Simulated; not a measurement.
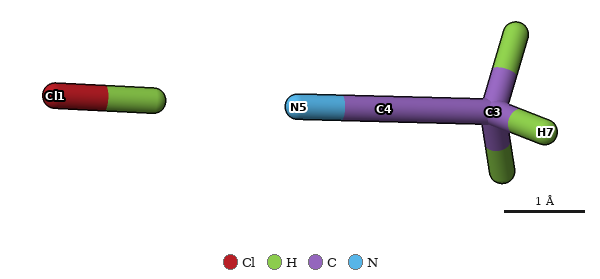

**Figure 1.** The structure (stick view, seen at a tilt; atoms are numbered from 1 in the order of the input).

Single-point calculation of C2H4ClN

- system: C2H4ClN
- method: RHF/STO-3G

The geometry is a complex of two molecules. The geometry comes from this level: PBE0-D4/def2-TZVP.

Input
```yaml
crystal:
  periodic: [false, false, false]
  atoms:
    - {symbol: Cl, position_ang: [-1.548433, 0.730914, -3.792773]}
    - {symbol: H, position_ang: [-1.079532, 0.499333, -2.603754]}
    - {symbol: C, position_ang: [0.624650, -0.289574, 1.508573]}
    - {symbol: C, position_ang: [0.070550, -0.038849, 0.195609]}
    - {symbol: N, position_ang: [-0.368298, 0.159936, -0.845039]}
    - {symbol: H, position_ang: [1.713951, -0.312072, 1.453970]}
    - {symbol: H, position_ang: [0.319428, 0.499161, 2.197620]}
    - {symbol: H, position_ang: [0.267683, -1.248949, 1.885695]}
basis:
  gaussian: {orbitals: STO-3G}
hamiltonian: {xc: hf}
```

Launch command:
```bash
dft run in.yaml --threads 4 --pin off --events-out ev --progress --plain --max-ram 9574MiB
```

Log
```
Functional definition: HF
  name "HF"
  cite "Fock, Z. Phys. 61, 126 (1930) doi:10.1007/BF01340294"
  parent pbe
  exchange = exact_x
  correlation = 0
351 factors; integrals over basis functions are off by at most 3.0e-5 eV
mean field evaluation 1: about -15926.7622 eV, gradient 3.2e1 eV
mean field evaluation 2: about -15926.8339 eV, gradient 3.2e1 eV
mean field evaluation 4: about -15929.9739 eV, gradient 2.3e0 eV
mean field evaluation 8: about -15930.0013 eV, gradient 1.3e-4 eV
mean field -15930.00132647 eV, -585.4167510052 hartree, gradient 1.1e-5 eV, S^2 0.000000; 0 other end points of the search recorded, 0 dependent functions left out
reference -15930.00132647 eV, -585.4167510052 hartree; 20, 20 occupied and 8, 8 virtual orbitals, 351 factors
Total energy: -15930.00132647 eV, -585.4167510052 hartree
```

Results in brief

| quantity | value |
| --- | --- |
| outcome | converged |
| total energy | −15930.0013 eV |
| SCF solution under orbital rotations | stable |
| hardware | 4 threads of Arm Neoverse V1, 23 GiB of memory available, shared host |
| peak memory | 0.5 GiB |

The run behind this (8 atoms in its input) took 0.1 s of wall time on 4 threads of Arm Neoverse V1. The machine was shared with other jobs. The program was a development build.
